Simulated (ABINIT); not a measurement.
# Electron bands of Be₂C

Be₂C (space group Fm3̄m, No. 225); a = 4.330 Å. The plot shows bands calculated in ABINIT with the PBE functional (a plane-wave cutoff of 1034 eV). Dots are the computed points. Zero is the top of the valence band.

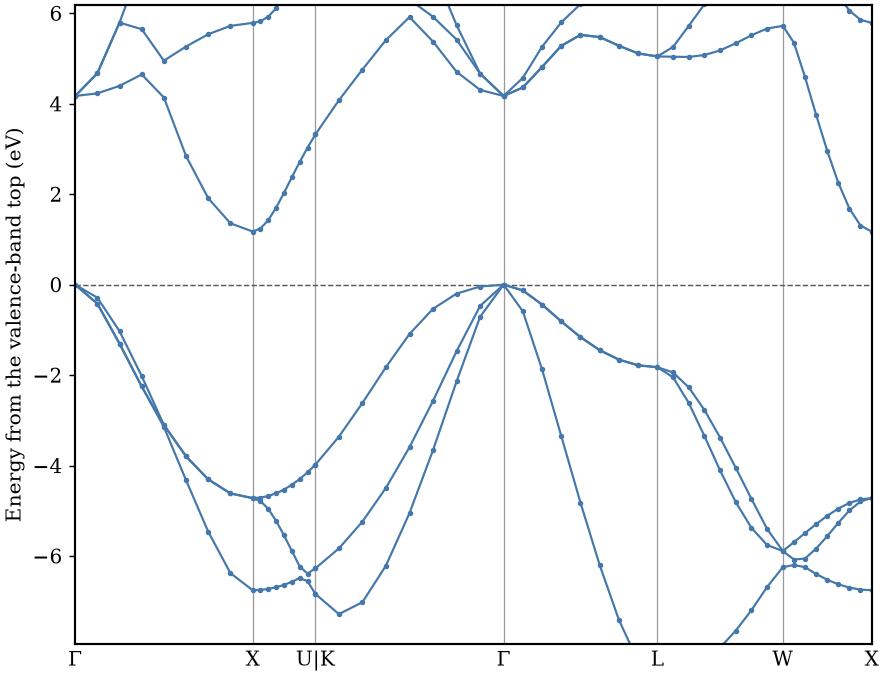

Along this path the valence-band top lies at Γ and the conduction-band bottom at X. The gap between them is 1.17 eV and indirect; the smallest vertical gap is 4.17 eV, at Γ. PBE as a rule gives too small a gap, so the measured one is probably larger.

| point | highest filled (eV) | lowest empty (eV) | difference (eV) |
| --- | --- | --- | --- |
| Γ | 0.00 | 4.17 | 4.17 |
| X | −4.72 | 1.17 | 5.90 |
| U | −3.98 | 3.32 | 7.30 |
| K | −3.98 | 3.32 | 7.30 |
| L | −1.83 | 5.05 | 6.87 |
| W | −5.89 | 5.72 | 11.61 |

Measured cost of this study's runs, whether or not they are used above (ABINIT, PBE, Be2C, 3 atoms, cutoff 38 Ha), all on 1 thread of Arm Neoverse V1, shared host:

| run | k-mesh | wall time |
| --- | --- | --- |
| SCF | 8×8×8 | 15 s |
| bands | – | 13 s |

Each time is that of one step. Some steps read the files of earlier runs, which need not all be listed here.
